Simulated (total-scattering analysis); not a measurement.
# Cooling Co₂₈Cr₃₂Fe₈Ni₃₂: from the melt to an amorphous solid

Shown are three simulated samples of Co₂₈Cr₃₂Fe₈Ni₃₂ that differ in temperature. The method: classical molecular dynamics, 2NN MEAM potential (Wang, Kwon, Kim and Lee, npj Comput. Mater. 9, 60 (2023)). Each curve is an average over some 8 ps. The melt was made from a random start and cooled at 100 K/ps.

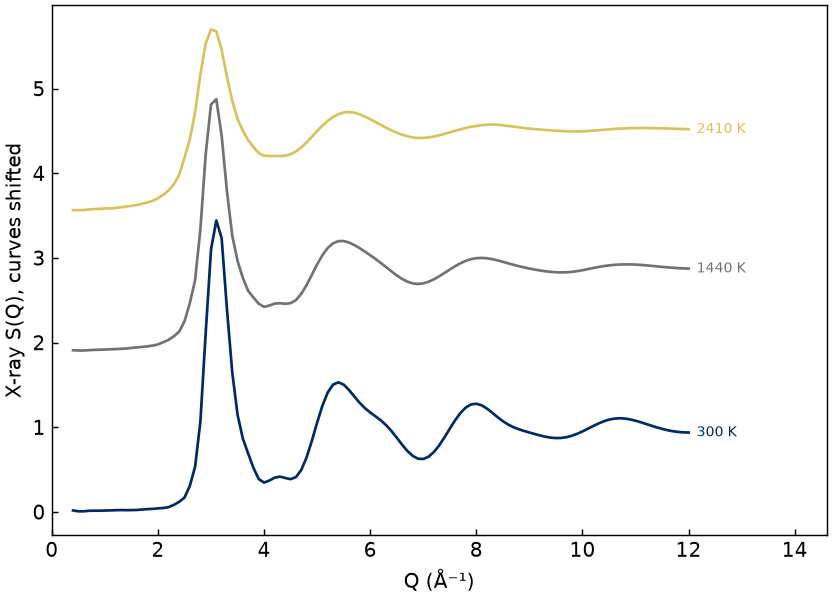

| temperature (K) | density (g/cm³) | highest peak of S(Q) (Å⁻¹) | S there |
| --- | --- | --- | --- |
| 300 | 7.95 | 3.11 | 3.45 |
| 1440 | 7.53 | 3.06 | 3.03 |
| 2410 | 6.96 | 3.04 | 2.19 |

On cooling from 2410 to 300 K the highest peak of S(Q) grows from 2.19 to 3.45: the colder the sample, the sharper its local order. The hottest sample is 12.4 % less dense than the coldest. At 300 K the atoms hardly diffuse any more, yet the curve still looks like a liquid's: broad waves and no sharp lines. That is what marks an amorphous solid. So fast a quench leaves no time for crystals; at ordinary rates they may well form.

Run time: 3.6 min on 1 thread of Arm Neoverse V1, shared host (LAMMPS, dynamics of 37769 steps in all, Cr130Fe30Co113Ni127, 400 atoms).
